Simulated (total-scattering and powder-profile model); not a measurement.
# Thermal motion in the pair distribution function of K₂RhF₆

K₂RhF₆ (space group P3̄m1, No. 164); a = 5.695 Å and c = 4.607 Å (computed by DFT). G(r) was computed for X-rays from the same positions with three strengths of thermal motion, and cut at Q = 22 Å⁻¹.

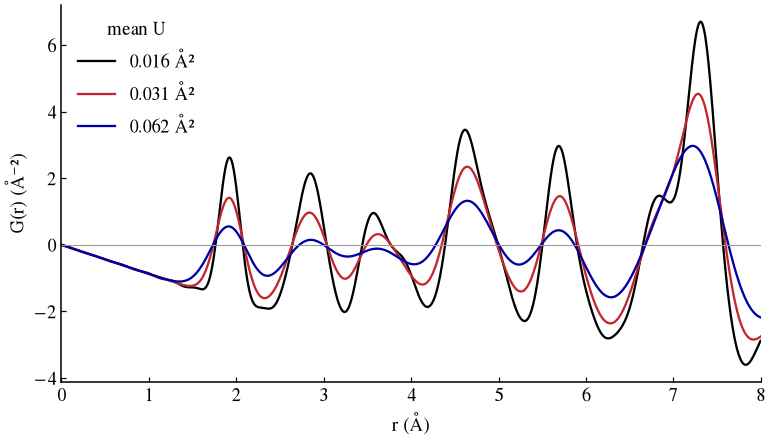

The highest peak shown, at 7.31 Å, sinks from 6.7 to 3.0 Å⁻² as the mean square displacement of the atoms (along one direction) goes from 0.016 to 0.062 Å². A pair's distance spreads by the displacements of both atoms, so its peak has the variance Uᵢ + Uⱼ; the number of pairs, and with it the area, stays. The model lets near neighbours move partly together, which keeps the first peaks sharper than the far ones. The run says nothing on whether this crystal structure is the stable one.
